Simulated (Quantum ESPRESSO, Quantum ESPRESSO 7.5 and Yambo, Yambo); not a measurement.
# PbS (Galena): G0W0 on several meshes in Yambo

How does the mesh move the gap of PbS (Galena)?

Method: PBE and many-body steps on it, plane waves, in Quantum ESPRESSO 7.5 and Yambo 5.3.0.

The database entry behind the starting cell differs from later determinations by our own check (about 0.1 % short), so it need not match the best structure at ambient conditions.

### Step 1. Starting point

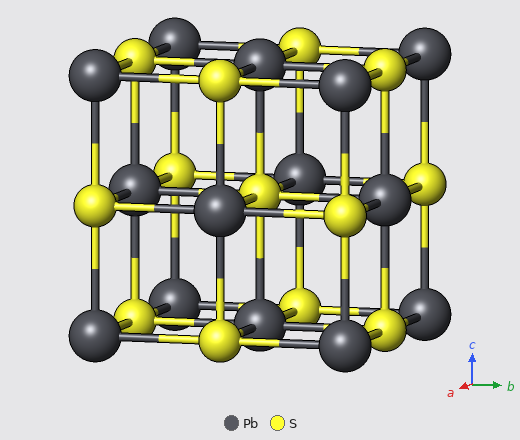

Start, viewed slightly off an axis; lead dark grey, sulfur yellow. This picture shows the conventional cell, with its axes. Some periodic images of atoms are drawn too.

The cell and positions come from the Crystallography Open Database and are kept as given unless a step says otherwise. Spin-orbit coupling is left out unless a step names it.

### Step 2. Empty states on the mesh, 2×2×2 mesh, 132 bands

This step: Quantum ESPRESSO 7.5; DFT, PBE, plane waves, norm-conserving pseudopotentials.

The sums over transitions need many empty states on a uniform mesh; this step solves for them.

pw.in reads:

```
&control
  calculation = 'nscf'
  prefix = 'x'
  outdir = 'o'
  pseudo_dir = 'pseudo'
/
&system
  ibrav = 0
  nat = 2
  ntyp = 2
  ecutwfc = 76.0
  nbnd = 132
  force_symmorphic = .true.
/
&electrons
  conv_thr = 1e-9
  electron_maxstep = 80
  diago_full_acc = .true.
  diago_thr_init = 5e-6
/
ATOMIC_SPECIES
  Pb 207.2 Pb.upf
  S 32.06 S.upf
CELL_PARAMETERS angstrom
  0.0000000000 2.9657500000 2.9657500000
  2.9657500000 -0.0000000000 2.9657500000
  2.9657500000 2.9657500000 0.0000000000
ATOMIC_POSITIONS crystal
  Pb 0.0000000000 0.0000000000 0.0000000000
  S 0.5000000000 0.5000000000 0.5000000000
K_POINTS automatic
  2 2 2 0 0 0
```

Started as:

```
$ OMP_NUM_THREADS=1 mpirun -n 4 pw.x -nk 4 -in pw.in > pw.out
```

The log of the run:

```text
Program PWSCF v.7.5 starts

     This program is part of the open-source Quantum ESPRESSO suite
     for quantum simulation of materials; please cite
         "P. Giannozzi et al., J. Phys.:Condens. Matter 21 395502 (2009);
         "P. Giannozzi et al., J. Phys.:Condens. Matter 29 465901 (2017);
         "P. Giannozzi et al., J. Chem. Phys. 152 154105 (2020);
     in publications or presentations arising from this work. More details at

     Atomic positions and unit cell read from directory:
     o/x.save/

     Message from routine setup:
[...]
98.6475  99.3227  99.3227  99.9453

          k =-0.7071 0.0000 0.0000 (  3940 PWs)   bands (ev):

[...]
63.2005  65.5408  65.5408  65.7599  66.2308  67.1825  67.7594  67.7594
     [... 5 further rows ...]
    92.3210  93.1201  93.1201  93.3259  93.3259  94.2017  94.3853  94.8173
    96.5323  97.8020  98.4229  98.4230

     highest occupied, lowest unoccupied level (ev):     9.9081   10.2763

     XML data file, pseudopotentials, collected wavefunctions

=------------------------------------------------------------------------------=
   JOB DONE.
=------------------------------------------------------------------------------=
```

Elapsed: 5.4 s, on 4 MPI ranks of Arm Neoverse V1, shared host; peak memory 0.31 GiB; 21 s of CPU time.

Numbers from this step:

- gap: 0.3682 eV
- k of the valence top: 0, 0, -0.5
- k of the conduction bottom: 0, 0, -0.5
- least direct gap: 0.3682 eV
- k points computed: 3
- lowest point of the top converged band, above the valence top: 88.5149 eV

On this mesh the gap is 0.368 eV.

The density comes from a self-consistent run that is not shown.

### Step 3. Conversion and set-up

This step: Yambo 5.3.0; conversion and set-up on PBE, plane waves, norm-conserving pseudopotentials.

The states are converted to the many-body program's format and the q mesh is built.

Started as:

```
$ (cd o/x.save; p2y > p2y.log; mv SAVE ../..); yambo > setup.log
```

The log of the run:

```text
 Yambo, version 5.3.0

 [02] CORE Variables Setup
 =========================

  [02.01] Unit cells
  ==================

  Cell kind             :  FCC
  Atoms in the cell     :  Pb  S
  number of Pb atoms    :  1
  number of S  atoms    :  1

  List of atomic masses
  Mass of Pb    :  207.2000
  Mass of S     :  32.06000

  List of atomic coordinates    : [cc]
  Pb1       :  0.000000  0.000000  0.000000  order 1
  S1       :  5.604455  5.604455  5.604455  order 2

  Alat factors          :  5.604455  5.604455  5.604455 [a.u.]
  Direct lattice volume :  352.0710 [a.u.]
[...]
0.000000  0.000000  0.000000  0.000000  0.000000  0.000000  0.000000  0.000000

 [03] Transferred momenta grid and indexing
 ==========================================

 IBZ Q-points                                      :  3
 BZ  Q-points                                      :   8

 K/Q-points units:
 rlu = crystal or reduced units; cc = cartesian coordinates; iku = interal k-units

 Q [1]          [rlu]:  0.000000  0.000000  0.000000
 Q [2]          [rlu]: -0.86205E-17 -0.86205E-17 -0.50000
 Q [3]          [rlu]: -0.16572E-16 -0.50000     -0.50000

  [03.01] X indexes
  =================

   [03.01.01] Sigma indexes
   ========================

 [06] Game Over & Game summary
```

### Step 4. 2×2×2

G0W0 replaces the xc potential by the self-energy, built once from these orbitals. Only a window of levels is corrected, while the sums run over the empty bands that the input names.

This step: G0W0 on PBE, plane waves, norm-conserving pseudopotentials.

gw13.in reads:

```
HF_and_locXC
gw0
dyson
ppa
em1d
rim_cut
RandQpts= 1000000
RandGvec= 1 RL
EXXRLvcs= 76 Ry
VXCRLvcs= 304 Ry
Chimod= "HARTREE"
% BndsRnXp
 1 | 132 |
%
NGsBlkXp= 15.5 Ry
% LongDrXp
 1 | 1 | 1 |
%
% GbndRnge
 1 | 132 |
%
DysSolver= "n"
ExtendOut
PPAPntXp= 27.21138 eV
% QPkrange
 2 | 2 | 13 | 16 |
 1 | 1 | 13 | 16 |
%
```

Started as:

```
$ OMP_NUM_THREADS=1 mpirun -n 4 yambo -F gw13.in -J gw13 -C gw13 > gw13.log
```

The log of the run:

```text
 Yambo, version 5.3.0

 [02] CORE Variables Setup
 =========================

  [... cell, symmetries and grids as in the set-up ...]

  [02.05] Energies & Occupations
  ==============================

  [X] === General ===
  [X] Electronic Temperature                        :  0.000000  0.000000 [eV K]
  [X] Bosonic    Temperature                        :  0.000000  0.000000 [eV K]
  [X] Finite Temperature mode                       : no
  [X] El. density                                   :  0.53669E+24 [cm-3]
  [X] Fermi Level                                   :  9.908065 [eV]

  [X] === Gaps and Widths ===
  [X] Conduction Band Min                           :  0.368214 [eV]
  [X] Valence Band Max                              :  0.000000 [eV]
  [X] Filled Bands                                  :  14
  [X] Empty Bands                                   :   15  132
  [X] Direct Gap                                    :  0.368214 [eV]
  [X] Direct Gap localized at k                     :  2
  [X] Indirect Gap                                  :  0.368214 [eV]
  [X] Indirect Gap between kpts                     :  2  2
  [X] Last valence band width                       :  3.438853 [eV]
  [X] 1st conduction band width                     :  4.848504 [eV]

 [03] Transferred momenta grid and indexing
 ==========================================

 IBZ Q-points                                      :  3
 BZ  Q-points                                      :   8

 K/Q-points units:
 rlu = crystal or reduced units; cc = cartesian coordinates; iku = interal k-units

 Q [1]          [rlu]:  0.000000  0.000000  0.000000
 Q [2]          [rlu]: -0.86205E-17 -0.86205E-17 -0.50000
 Q [3]          [rlu]: -0.16572E-16 -0.50000     -0.50000

 [04] Coloumb potential Random Integration (RIM)
 ===============================================

  [04.01] RIM initialization
  ==========================

  * Diagonal components only detected *

  8 x (sBL volume)        :  0.704546 [a.u.]
  sBZ random points       :  1000000
  Points outside the sBZ  :   7996195
  RL volume               :  0.704546 [a.u.]
  Integrated volume       :  0.704881 [a.u.]

  [04.02] RIM integrals
  =====================

  Gamma point sphere radius             :  0.161406 [a.u.]
  Points outside the sphere             :   799659
  [Int_sBZ(q=0) 1/q^2]*(Vol_sBZ)^(-1/3) =:  7.764404
                                 should be <:  7.795600

  Summary of Coulomb integrals for non-metallic bands |Q|[au] RIM/Bare

  Q [1] 0.100000E-4 0.995998 * Q [2] 0.485453 1.063913
  Q [3] 0.560553 1.063520

 [05] Dipoles
 ============

  [05.01] Setup: observables and procedures
  =========================================

 [06] Dynamic Dielectric Matrix (PPA)
 ====================================

 [WR./gw13//ndb.pp]--------------------------------------------------------------
  Brillouin Zone Q/K grids (IBZ/BZ)                :   3   8   3   8
  RL vectors                                       :   4693 [WF]
  Coulomb cutoff potential                         : none
  Electronic Temperature                           :  0.000000 [K]
  Bosonic    Temperature                           :  0.000000 [K]
  PPA    diel. fun.  energies                      : Perdew, Burke & Ernzerhof(X)+Perdew, Burke & Ernzerhof(C)
  wavefunctions                                    : Perdew, Burke & Ernzerhof(X)+Perdew, Burke & Ernzerhof(C)
  Global Gauge                                     : length
  X matrix size                                    :   387
  X band range                                     :    1  132
  X e/h energy range                               : -1.000000 -1.000000 [eV]
  X Time ordering                                  : R
  X Hxc Kernel                                     : HARTREE
  X Drude frequency                                :  0.000000  0.000000
  X poles                                          :  100.0000 [o/o]
  RL vectors in the sum                            :   4693
  [r,Vnl] included                                 : yes
  Field direction                                  :  0.577350E-5  0.577350E-5  0.577350E-5
  BZ energy Double Grid                            : no
  BZ energy DbGd points                            : 0
  BZ Q point size factor                           : -1.000000
  X Optical Averaged directions                    : none

 [07] Local Exchange-Correlation + Non-Local Fock
 ================================================

 [VXC] Plane waves :  31283
 [EXS] Plane waves :   3943

 QP @ state[ 1 ] K range:  1  2
 QP @ state[ 1 ] b range:  13  16

 [xc] Functional : Perdew, Burke & Ernzerhof(X)+Perdew, Burke & Ernzerhof(C)
 [xc] LIBXC used to calculate xc functional
  PP Number of Atomic Species                      :  2
  NLCC RL compoments                               :  31283
  PP Number of Atomic Species                      :  2
  NLCC RL compoments                               :  31283

 [xc] E_xc :  -18.23643 [Ha]
      E_xc :  -36.47286 [Ry]

  Local XC kind (lXC) : Perdew, Burke & Ernzerhof(X)+Perdew, Burke & Ernzerhof(C)
  Non-Local XC kind (nlXC) : Hartree-Fock

  Corrections @ K [1] :  [eV]
 <13|nlXC|13> = -15.96695 -0.55566E-17 <13|lXC|13> = -12.77496  0.37763E-15
 <14|nlXC|14> = -15.96695 -0.68780E-17 <14|lXC|14> = -12.77496 -0.99032E-20
 <15|nlXC|15> = -6.690894 -0.16506E-17 <15|lXC|15> = -11.89051 -0.37750E-15
 <16|nlXC|16> = -6.690894  0.57154E-17 <16|lXC|16> = -11.89051 -0.18882E-15

  Corrections @ K [2] :  [eV]
 <13|nlXC|13> = -16.35985 -0.66300E-17 <13|lXC|13> = -13.18483 -0.18881E-15
 <14|nlXC|14> = -15.92228  0.48204E-18 <14|lXC|14> = -14.05451  0.32814E-16
 <15|nlXC|15> = -5.756271 -0.46712E-17 <15|lXC|15> = -9.794329  0.16522E-15
 <16|nlXC|16> = -6.437482 -0.17787E-17 <16|lXC|16> = -10.80326  0.22247E-15

 [08] Dyson equation: Newton solver
 ==================================

  [08.01] G0W0 (W PPA)
  ====================

  [  GW  ] Bands range     :    1  132
  [GW/PPA] G damping       :  0.100000 [eV]

  QP @ state[ 1 ] K range:  1  2
  QP @ state[ 1 ] b range:  13  16

   Sc/G bands                                       :    1  132
   Sc/G damping                                     :  0.100000 ev
   Sc bands terminator                              : no
   Sx RL components                                 :   3943

   QP @ state[ 1 ] K range                          :  1  2
   QP @ state[ 1 ] b range                          :  13  16
   GF energies kind                                 : Perdew, Burke & Ernzerhof(X)+Perdew, Burke & Ernzerhof(C)
   GF WF`s kind                                     : Perdew, Burke & Ernzerhof(X)+Perdew, Burke & Ernzerhof(C)
   Xs energies kind                                 : Perdew, Burke & Ernzerhof(X)+Perdew, Burke & Ernzerhof(C)
   Xs WF`s kind                                     : Perdew, Burke & Ernzerhof(X)+Perdew, Burke & Ernzerhof(C)

 [11] Game Over & Game summary
```

Numbers from this step:

```yaml
g0w0_gap_on_the_points_computed: 0.7448 eV
starting_gap_on_the_mesh: 0.3682 eV
k_of_the_valence_top: 0, 0, -0.5
k_of_the_conduction_bottom: 0, 0, -0.5
least_direct_g0w0_gap_on_the_computed_points: 0.7448 eV
z_at_the_valence_top: 0.8017
z_at_the_conduction_bottom: 0.8248
```

The gap on the mesh goes from 0.37 eV to 0.74 eV, a correction of +0.38 eV.

### Step 5. Empty states on the mesh, 6×6×6 mesh, 132 bands

This step: Quantum ESPRESSO 7.5; DFT, PBE, plane waves, norm-conserving pseudopotentials.

Edit pw.in of step 2 so:

```diff
@@ -31,2 +31,2 @@
 K_POINTS automatic
-  2 2 2 0 0 0
+  6 6 6 0 0 0
```

Started as:

```
$ OMP_NUM_THREADS=1 mpirun -n 4 pw.x -nk 4 -in pw.in > pw.out
```

The log of the run:

```text
[banner, memory and clock lines left out]
Program PWSCF v.7.5 starts

     Atomic positions and unit cell read from directory:
     o/x.save/

     Message from routine setup:
     using ibrav=0 with symmetry is DISCOURAGED, use correct ibrav instead

     G-vector sticks info

     bravais-lattice index     =            0
     lattice parameter (alat)  =       7.9259  a.u.
     unit-cell volume          =     352.0710 (a.u.)^3
     number of atoms/cell      =            2
     number of atomic types    =            2
     number of electrons       =        28.00
[...]
[... 5 further rows ...]
[...]
96.3032  96.3032  96.6434  97.1717

          k = 0.2357 0.2357-0.2357 (  3897 PWs)   bands (ev):

[...]
63.2217  63.4217  64.4610  64.4610  66.3055  66.3055  67.1673  68.6230
     [... 5 further rows ...]
    94.1312  94.1312  94.7833  94.7833  95.0270  95.5631  96.6041  96.6041
    97.7184  98.7969  98.7969  99.5123

          k =-0.3536-0.3536 0.3536 (  3906 PWs)   bands (ev):

     [... further k-points ...]

     highest occupied, lowest unoccupied level (ev):     9.9081   10.2763

     XML data file, pseudopotentials, collected wavefunctions
```

Run time: 20 s. Hardware: 4 MPI ranks; peak memory 0.36 GiB; 79 s of CPU time.

This step gave:

```
gap                                                           : 0.3682 eV
k of the valence top                                          : 0, 0, -0.5
k of the conduction bottom                                    : 0, 0, -0.5
least direct gap                                              : 0.3682 eV
k points computed                                             : 16
lowest point of the top converged band, above the valence top : 87.2636 eV
```

On this mesh the gap is 0.368 eV.

(Part 1 of 2 ends here.)

[Paths, hosts, dates, memory and timing lines, banners, echoed tables and standing remarks are left out of the program output.]

[Logs are printed without paths, hosts, clocks, repeated set-up lines and the standing remarks that a program may print on its own settings, such as how far it seeks lower states.]

[Runs of the session that timed out or met a known fault of the program may be left out.]

[Hosts, paths, dates, database ids (printed as entryN), source tags and the programs' standing remarks are cut or masked in the printed files.]
